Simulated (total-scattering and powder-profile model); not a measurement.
# Pair distribution function of In

In (space group I4/mmm, No. 139); a = 3.251 Å and c = 4.947 Å. The reduced pair distribution function G(r) below was computed from this structure for neutrons, with data up to Q = 35 Å⁻¹.

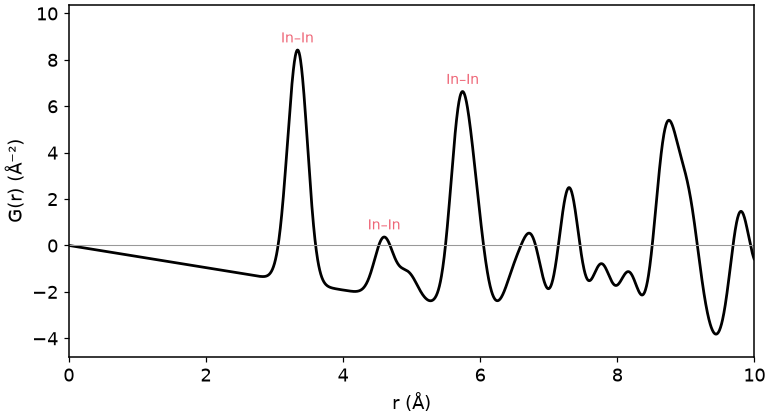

In–In pairs make the first peak, at 3.34 Å. In the structure In has 12 In neighbours at 3.25 to 3.38 Å. Next come In–In pairs at 4.60 Å. Below the first distance there are no pairs, so G(r) falls along −4πρ₀r, here with ρ₀ = 0.038 atoms/Å³.
